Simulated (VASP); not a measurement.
## How speed settings change a VASP run on TiSi2 (Zhiqinite)

Aim: find what the speed settings change for TiSi2 (Zhiqinite), and what they cost. The series runs use PBEsol. The speed settings tried: KPAR = 1, NCORE = 1; KPAR = 1, NCORE = 2; KPAR = 1, NCORE = 8; KPAR = 2, NCORE = 1; KPAR = 2, NCORE = 4; KPAR = 8, NCORE = 1; LREAL = Auto; NSIM = 1; NSIM = 8; ALGO = Fast; ISYM = 0; PREC = Normal; LPLANE = .FALSE.. The start is a cell from a database of measured crystal structures.

Program: VASP 6.6.1. Level of theory: PBEsol; plane waves and PAW (Ti_sv, Si). Results are calculated unless marked as measured.

The database entry behind the starting cell is an old determination (1939), so it need not match the best structure at ambient conditions.

## (1) Set-up

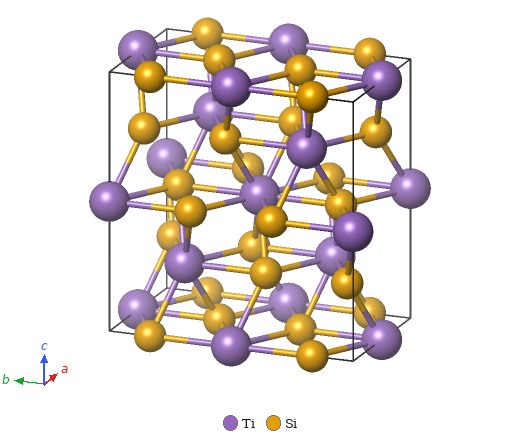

Start, viewed from a free direction; titanium purple, silicon orange. This picture shows the conventional cell, with its axes. Some periodic images of atoms are drawn too.

## (2) Speed settings: KPAR = 1, NCORE = 1

KPAR splits the ranks over k-points and NCORE shares a band among ranks; these and NSIM or LPLANE change the time, not the physics, while LREAL, PREC, ALGO and ISYM can move both. PBEsol restores the gradient expansion of exchange and is tuned for the cells of solids.

INCAR

```
SYSTEM = TiSi2
PREC = Accurate
ENCUT = 400
EDIFF = 1E-06
NELM = 100
ISMEAR = -1
SIGMA = 0.05
LREAL = .FALSE.
ALGO = Normal
GGA = PS
NBANDS = 26
LASPH = .TRUE.
LORBIT = 11
LWAVE = .FALSE.
LCHARG = .FALSE.
KPAR = 1
NCORE = 1
ISIF = 2
```

POSCAR

```
TiSi2
1.0
    0.0000000000      4.1180000000      4.2615000000
    2.3865000000      0.0000000000      4.2615000000
    2.3865000000      4.1180000000      0.0000000000
Ti Si
2 4
Direct
    0.7500000000      0.7500000000      0.7500000000
    0.5000000000      0.5000000000      0.5000000000
    0.0830000000      0.4170000000      0.0830000000
    0.4170000000      0.0830000000      0.4170000000
    0.1670000000      0.8330000000      0.1670000000
    0.8330000000      0.1670000000      0.8330000000
```

KPOINTS

```
Automatic mesh
0
Gamma
6 6 6
0 0 0
```

Potentials, in the order of the species: Ti_sv and Si (PBE family, release 64).

The run is started by

```
> mpirun -np 8 vasp_std
```

What it wrote:

```text
[banner, memory and clock lines left out]
running    8 mpi-ranks, on    1 nodes
 distrk:  each k-point on    8 cores,    1 groups
 distr:  one band on    1 cores,    8 groups

 POSCAR found type information on POSCAR TiSi
 POSCAR found :  2 types and       6 ions
|                                                                             |
|           W    W    AA    RRRRR   N    N  II  N    N   GGGG   !!!           |
|           W    W   A  A   R    R  NN   N  II  NN   N  G    G  !!!           |
|           W    W  A    A  R    R  N N  N  II  N N  N  G       !!!           |
|           W WW W  AAAAAA  RRRRR   N  N N  II  N  N N  G  GGG   !            |
|           WW  WW  A    A  R   R   N   NN  II  N   NN  G    G                |
|           W    W  A    A  R    R  N    N  II  N    N   GGGG   !!!           |
|                                                                             |
|     For optimal performance we recommend to set                             |
|       NCORE = 2 up to number-of-cores-per-socket                            |
|     NCORE specifies how many cores store one orbital (NPAR=cpu/NCORE).      |
|     This setting can greatly improve the performance of VASP for DFT.       |
|     The default, NCORE=1 might be grossly inefficient on modern             |
|     multi-core architectures or massively parallel machines. Do your        |
|     Unfortunately you need to use the default for GW and RPA                |
|     calculations (for HF NCORE is supported but not extensively tested      |
|     yet).                                                                   |
|                                                                             |

|                                                                             |
|               ----> ADVICE to this user running VASP <----                  |
|                                                                             |
|     You enforced a specific xc type in the INCAR file but a different       |
|     [... a line on the potential file left out ...]
|     I HOPE YOU KNOW WHAT YOU ARE DOING!                                     |
|                                                                             |

 LDA part: xc-table for (Slater+PW92), standard interpolation
|                                                                             |
|           W    W    AA    RRRRR   N    N  II  N    N   GGGG   !!!           |
|           W    W   A  A   R    R  NN   N  II  NN   N  G    G  !!!           |
|           W    W  A    A  R    R  N N  N  II  N N  N  G       !!!           |
|           W WW W  AAAAAA  RRRRR   N  N N  II  N  N N  G  GGG   !            |
|           WW  WW  A    A  R   R   N   NN  II  N   NN  G    G                |
|           W    W  A    A  R    R  N    N  II  N    N   GGGG   !!!           |
|                                                                             |
|     The number of bands has been changed from the values supplied in        |
|     The orbitals not found in the WAVECAR file will be initialized with     |
|     random numbers, which is usually adequate. For correlated               |
|     calculations, however, you should redo the groundstate calculation.     |
|     I found NBANDS = 26. Now, NBANDS = 32.                                  |
|                                                                             |

 POSCAR, INCAR and KPOINTS ok, starting setup
 FFT: planning ... GRIDC
 FFT: planning ... GRID_SOFT
 FFT: planning ... GRID
 WAVECAR not read
 entering main loop
       N       E                     dE             d eps       ncg     rms          rms(c)
DAV:   1     0.341737150893E+03    0.34174E+03   -0.15896E+04  2944   0.111E+03
DAV:   2    -0.808206350783E+01   -0.34982E+03   -0.33700E+03  3000   0.355E+02
DAV:   3    -0.446181220841E+02   -0.36536E+02   -0.35933E+02  5008   0.994E+01
DAV:   4    -0.472478121553E+02   -0.26297E+01   -0.26126E+01  4040   0.237E+01
DAV:   5    -0.473858549309E+02   -0.13804E+00   -0.13803E+00  4360   0.477E+00    0.193E+01
DAV:   6    -0.443489206570E+02    0.30369E+01   -0.24196E+01  4136   0.366E+01    0.693E+00
DAV:   7    -0.437979857311E+02    0.55093E+00   -0.46340E+00  3728   0.168E+01    0.552E+00
DAV:   8    -0.437137309292E+02    0.84255E-01   -0.70763E-01  3784   0.674E+00    0.159E+00
DAV:   9    -0.436924109912E+02    0.21320E-01   -0.13625E-01  3672   0.333E+00    0.527E-01
DAV:  10    -0.436929652287E+02   -0.55424E-03   -0.62255E-03  3880   0.479E-01    0.290E-01
DAV:  11    -0.436928080405E+02    0.15719E-03   -0.50356E-03  4248   0.532E-01    0.175E-01
DAV:  12    -0.436926059770E+02    0.20206E-03   -0.10933E-03  3848   0.285E-01    0.197E-02
DAV:  13    -0.436926058268E+02    0.15020E-06   -0.29874E-05  3904   0.371E-02    0.131E-02
DAV:  14    -0.436926052244E+02    0.60237E-06   -0.19769E-06  3272   0.107E-02
   1 F= -.43692605E+02 E0= -.43685409E+02  d E =-.143915E-01
```

Run time: 8.2 s. Hardware: 8 MPI ranks of Intel Xeon 6975P-C (Granite Rapids), shared host; peak memory 1 GiB.

Lines that name or quote the potential files are left out of all logs, and their timing lines are given in words.

OUTCAR, selected parts (step 2):

```text
ion  position               nearest neighbor table
   1  0.750  0.750  0.750-   6 2.54   5 2.54   6 2.54   5 2.54   3 2.74   4 2.74   4 2.75   4 2.75
                             3 2.75   3 2.75
   2  0.500  0.500  0.500-   3 2.54   4 2.54   3 2.54   4 2.54   5 2.74   6 2.74   5 2.75   5 2.75
                             6 2.75   6 2.75
   3  0.083  0.417  0.083-   2 2.54   2 2.54   5 2.54   5 2.54   1 2.74   4 2.75   4 2.75   4 2.75
                             1 2.75   1 2.75
   4  0.417  0.083  0.417-   2 2.54   2 2.54   6 2.54   6 2.54   1 2.74   3 2.75   3 2.75   3 2.75
                             1 2.75   1 2.75
   5  0.167  0.833  0.167-   1 2.54   1 2.54   3 2.54   3 2.54   2 2.74   6 2.75   6 2.75   6 2.75
                             2 2.75   2 2.75
   6  0.833  0.167  0.833-   1 2.54   1 2.54   4 2.54   4 2.54   2 2.74   5 2.75   5 2.75   5 2.75
                             2 2.75   2 2.75

  LATTYP: Found a face centered orthorhombic cell.
 ALAT       =     4.7730000000
 B/A-ratio  =     1.7255394930
 C/A-ratio  =     1.7856693903

 Subroutine GETGRP returns: Found  8 space group operations
 (whereof  4 operations were pure point group operations)

The static configuration has the point symmetry D_2 .
 The point group associated with its full space group is D_2h.

 Found     46 irreducible k-points:

   k-points           NKPTS =     46   k-points in BZ     NKDIM =     46   number of bands    NBANDS=     32

   dimension x,y,z NGX =    40 NGY =   32 NGZ =   32
   dimension x,y,z NGXF=    80 NGYF=   64 NGZF=   64

   ENCUT  =  400.0 eV  29.40 Ry    5.42 a.u.   9.66  7.96  7.76*2*pi/ulx,y,z

   NELECT =      40.0000    total number of electrons

 k-points in reciprocal lattice and weights: Automatic mesh
   0.00000000  0.00000000  0.00000000       0.005
   0.16666667  0.00000000  0.00000000       0.037
   0.33333333 -0.00000000 -0.00000000       0.037
   0.50000000 -0.00000000  0.00000000       0.019
   0.16666667  0.16666667  0.00000000       0.009
   0.33333333  0.16666667 -0.00000000       0.037
   0.50000000  0.16666667  0.00000000       0.037
  -0.33333333  0.16666667  0.00000000       0.037
  -0.16666667  0.16666667 -0.00000000       0.019
[...]
-0.16666667  0.33333333  0.50000000       0.009
   0.00000000  0.50000000  0.50000000       0.005

 average (electrostatic) potential at core
       1 -69.8372       2 -69.8372       3 -78.7988       4 -78.7988       5 -78.7988
       6 -78.7988

 E-fermi :  10.1973

 k-point     1 :       0.0000    0.0000    0.0000
  band No.  band energies     occupation
    ...
     17       7.8831      2.00000
     18       8.2012      2.00000
     19       8.4224      2.00000
     20       8.6326      2.00000
     21       9.1905      2.00000
     22      12.1467      0.00000
     23      13.3337      0.00000
     24      13.4513      0.00000
     25      13.5045      0.00000
     26      13.5663      0.00000
    ...

 k-point     2 :       0.1667    0.0000    0.0000
  band No.  band energies     occupation
    ...
     17       8.0238      2.00000
     18       8.2408      2.00000
     19       8.7855      2.00000
     20       9.0088      2.00000
     21       9.2779      2.00000
     22      11.8528      0.00000
     23      12.9903      0.00000
     24      13.1278      0.00000
     25      13.2550      0.00000
     26      13.4286      0.00000
    ...

 k-point     3 :       0.3333   -0.0000   -0.0000
  band No.  band energies     occupation
    ...
     16       7.7396      2.00000
     17       8.2735      2.00000
     18       8.8754      2.00000
     19       9.4338      2.00000
     20       9.6405      1.99997
     21      10.3494      0.09125
     22      11.2547      0.00000
     23      12.5031      0.00000
     24      12.6480      0.00000
     25      12.8809      0.00000
    ...

  Total       -0.5236265     -0.9448119     -1.4392900      0.0000000      0.0000000      0.0000000
  in kB      -10.0159458    -18.0723929    -27.5307869      0.0000000      0.0000000      0.0000000
  external PRESSURE =     -18.5397085 kB  Pullay stress =       0.0000000 kB

  energy-cutoff  :      400.00
  volume of cell :       83.76
      direct lattice vectors                 reciprocal lattice vectors
     0.000000000  4.118000000  4.261500000    -0.209511837  0.121418164  0.117329579
     2.386500000  0.000000000  4.261500000     0.209511837 -0.121418164  0.117329579
     2.386500000  4.118000000  0.000000000     0.209511837  0.121418164 -0.117329579

 POSITION                                       TOTAL-FORCE (eV/Angst)
 -----------------------------------------------------------------------------------
      3.57975      6.17700      6.39225        -0.000000     -0.000000     -0.000000
      2.38650      4.11800      4.26150         0.000000     -0.000000      0.000000
      1.19325      0.68359      2.13075         0.000000      0.139950     -0.000000
      1.19325      3.43441      2.13075         0.000000     -0.139950     -0.000000
      2.38650      1.37541      4.26150         0.000000     -0.139950      0.000000
      2.38650      6.86059      4.26150         0.000000      0.139950      0.000000
 -----------------------------------------------------------------------------------
    total drift:                               -0.000000     -0.000000      0.000000

  FREE ENERGIE OF THE ION-ELECTRON SYSTEM (eV)
  ---------------------------------------------------
  free  energy   TOTEN  =       -43.6926052244 eV

  energy  without entropy=      -43.6782136764  energy(sigma->0) =      -43.68540945

 total charge
# of ion       s       p       d       tot
------------------------------------------
    1        2.175   6.170   2.081  10.426
    2        2.175   6.170   2.081  10.426
    3        0.771   0.859   0.000   1.630
    4        0.771   0.859   0.000   1.630
    5        0.771   0.859   0.000   1.630
    6        0.771   0.859   0.000   1.630
--------------------------------------------------
tot          7.434  15.776   4.162  27.372

[... 3 further parts left out ...]
```

The k-mesh is coarse for a metal. The PAW data sets were made with PBE, which is usual practice but a small mismatch for other functionals.

Numbers from this step:

| Property | Result |
| --- | --- |
| SCF cycles | 14 |
| electrons | 40 |
| bands | 32 |
| irreducible k-points | 46 |
| symmetry operations | 8 |
| free energy (TOTEN) | -43.69 eV |
| energy at zero smearing | -43.69 eV |
| Fermi energy | 10.20 eV |
| pressure | -1.854 GPa |
| metallic | yes |

The series starts at -7.2809 eV an atom and -1.85 GPa, after 14 cycles in 8.2 s.

## (3) Speed settings: KPAR = 1, NCORE = 2

Changes to INCAR since step 2:

```diff
@@ -16,3 +16,3 @@
 KPAR = 1
-NCORE = 1
+NCORE = 2
 ISIF = 2
```

POSCAR is that of step 2.

KPOINTS is that of step 2.

The run is started by

```
> mpirun -np 8 vasp_std
```

What it wrote:

```text
[banner, memory and clock lines left out]
running    8 mpi-ranks, on    1 nodes
[...]
[... a notice as in an earlier step ...]

 LDA part: xc-table for (Slater+PW92), standard interpolation
|                                                                             |
|           W    W    AA    RRRRR   N    N  II  N    N   GGGG   !!!           |
|           W    W   A  A   R    R  NN   N  II  NN   N  G    G  !!!           |
|           W    W  A    A  R    R  N N  N  II  N N  N  G       !!!           |
|           W WW W  AAAAAA  RRRRR   N  N N  II  N  N N  G  GGG   !            |
|           WW  WW  A    A  R   R   N   NN  II  N   NN  G    G                |
|           W    W  A    A  R    R  N    N  II  N    N   GGGG   !!!           |
|                                                                             |
|     The number of bands has been changed from the values supplied in        |
|     The orbitals not found in the WAVECAR file will be initialized with     |
|     random numbers, which is usually adequate. For correlated               |
|     calculations, however, you should redo the groundstate calculation.     |
|     I found NBANDS = 26. Now, NBANDS = 28.                                  |
|                                                                             |

 POSCAR, INCAR and KPOINTS ok, starting setup
[...]
entering main loop
       N       E                     dE             d eps       ncg     rms          rms(c)
DAV:   1     0.344269261149E+03    0.34427E+03   -0.16274E+04  2576   0.127E+03
DAV:   2    -0.400969909311E+01   -0.34828E+03   -0.33966E+03  2616   0.394E+02
DAV:   3    -0.442814091009E+02   -0.40272E+02   -0.39451E+02  4476   0.113E+02
DAV:   4    -0.471986628263E+02   -0.29173E+01   -0.29040E+01  3512   0.278E+01
[...]
DAV:  12    -0.436926066980E+02    0.94829E-04   -0.90930E-04  3528   0.239E-01    0.137E-02
DAV:  13    -0.436926057681E+02    0.92988E-06   -0.27362E-05  3372   0.466E-02    0.138E-02
DAV:  14    -0.436926053290E+02    0.43913E-06   -0.16542E-06  2792   0.107E-02
   1 F= -.43692605E+02 E0= -.43685410E+02  d E =-.143915E-01
```

The job ended after 6.8 s (8 MPI ranks; peak memory 0.96 GiB).

OUTCAR, selected parts (step 3):

```text
  Total       -0.5255959     -0.9462848     -1.4411045      0.0000000      0.0000000      0.0000000
  in kB      -10.0536151    -18.1005669    -27.5654949      0.0000000      0.0000000      0.0000000
  external PRESSURE =     -18.5732256 kB  Pullay stress =       0.0000000 kB

 POSITION                                       TOTAL-FORCE (eV/Angst)
 -----------------------------------------------------------------------------------
      3.57975      6.17700      6.39225        -0.000000      0.000000     -0.000000
      2.38650      4.11800      4.26150         0.000000      0.000000      0.000000
      1.19325      0.68359      2.13075        -0.000000      0.139947      0.000000
      1.19325      3.43441      2.13075        -0.000000     -0.139947      0.000000
      2.38650      1.37541      4.26150         0.000000     -0.139947     -0.000000
      2.38650      6.86059      4.26150         0.000000      0.139947     -0.000000
 -----------------------------------------------------------------------------------
    total drift:                               -0.000000     -0.000000      0.000000

  FREE ENERGIE OF THE ION-ELECTRON SYSTEM (eV)
  ---------------------------------------------------
  free  energy   TOTEN  =       -43.6926053290 eV

  energy  without entropy=      -43.6782137814  energy(sigma->0) =      -43.68540956

[... 1 part as in an earlier step ...]

[... 2 further parts left out ...]
[key lines of the parts left out:]
E-fermi :  10.1973
```

Against the first of the series the energy stays within 0.01 meV an atom and the pressure within 0.01 GPa, after 14 cycles in 6.8 s.

## (4) Speed settings: KPAR = 1, NCORE = 8

Changes to INCAR since step 3:

```diff
@@ -16,3 +16,3 @@
 KPAR = 1
-NCORE = 2
+NCORE = 8
 ISIF = 2
```

POSCAR is that of step 3.

KPOINTS is that of step 3.

The run is started by

```
> mpirun -np 8 vasp_std
```

What it wrote:

```text
[banner, memory and clock lines left out]
running    8 mpi-ranks, on    1 nodes
[...]
[... a notice as in an earlier step ...]

 [... a notice as in an earlier step ...]

 LDA part: xc-table for (Slater+PW92), standard interpolation
 POSCAR, INCAR and KPOINTS ok, starting setup
[...]
entering main loop
       N       E                     dE             d eps       ncg     rms          rms(c)
DAV:   1     0.341477771708E+03    0.34148E+03   -0.16557E+04  2392   0.137E+03
DAV:   2    -0.260451325661E+01   -0.34408E+03   -0.33817E+03  2404   0.416E+02
DAV:   3    -0.443230816077E+02   -0.41719E+02   -0.40927E+02  4222   0.121E+02
DAV:   4    -0.472073374363E+02   -0.28843E+01   -0.28758E+01  3216   0.296E+01
[...]
DAV:  12    -0.436926092940E+02    0.38365E-04   -0.66854E-04  3430   0.201E-01    0.157E-02
DAV:  13    -0.436926058327E+02    0.34614E-05   -0.45569E-05  3308   0.594E-02    0.135E-02
DAV:  14    -0.436926051327E+02    0.70001E-06   -0.25468E-06  2516   0.130E-02
   1 F= -.43692605E+02 E0= -.43685409E+02  d E =-.143915E-01
```

Run time: 7 s. Hardware: 8 MPI ranks; peak memory 0.91 GiB; 51 s of CPU time.

OUTCAR, selected parts (step 4):

```text
  Total       -0.5312256     -0.9529316     -1.4477322      0.0000000      0.0000000      0.0000000
  in kB      -10.1613016    -18.2277069    -27.6922694      0.0000000      0.0000000      0.0000000
  external PRESSURE =     -18.6937593 kB  Pullay stress =       0.0000000 kB

 POSITION                                       TOTAL-FORCE (eV/Angst)
 -----------------------------------------------------------------------------------
      3.57975      6.17700      6.39225         0.000000      0.000000     -0.000000
      2.38650      4.11800      4.26150        -0.000000      0.000000      0.000000
      1.19325      0.68359      2.13075         0.000000      0.140007     -0.000000
      1.19325      3.43441      2.13075         0.000000     -0.140007     -0.000000
      2.38650      1.37541      4.26150        -0.000000     -0.140007      0.000000
      2.38650      6.86059      4.26150        -0.000000      0.140007      0.000000
 -----------------------------------------------------------------------------------
    total drift:                               -0.000000     -0.000000      0.000000

  FREE ENERGIE OF THE ION-ELECTRON SYSTEM (eV)
  ---------------------------------------------------
  free  energy   TOTEN  =       -43.6926051327 eV

  energy  without entropy=      -43.6782136276  energy(sigma->0) =      -43.68540938

[... 1 part as in an earlier step ...]

[... 2 further parts left out ...]
[key lines of the parts left out:]
E-fermi :  10.1974
```

Against the first of the series the energy stays within 0.01 meV an atom; the pressure moves by -0.02 GPa, after 14 cycles in 7 s.

(Part 1 of 3 ends here.)

[Lines on the potential files, build, host, timing and source positions are cut from VASP's logs without a mark.]

[Logs are printed without paths, hosts, clocks, repeated set-up lines and the standing remarks that a program may print on its own settings, such as how far it seeks lower states.]

[Hosts, paths, dates, database ids (printed as entryN), source tags and the programs' standing remarks are cut or masked in the printed files.]

[A measured line is paired with the nearest computed mode of its activity, which favours agreement.]

[In band tables of VASP the shares of atoms and orbitals are scaled to a sum of 1 inside the atoms' spheres.]
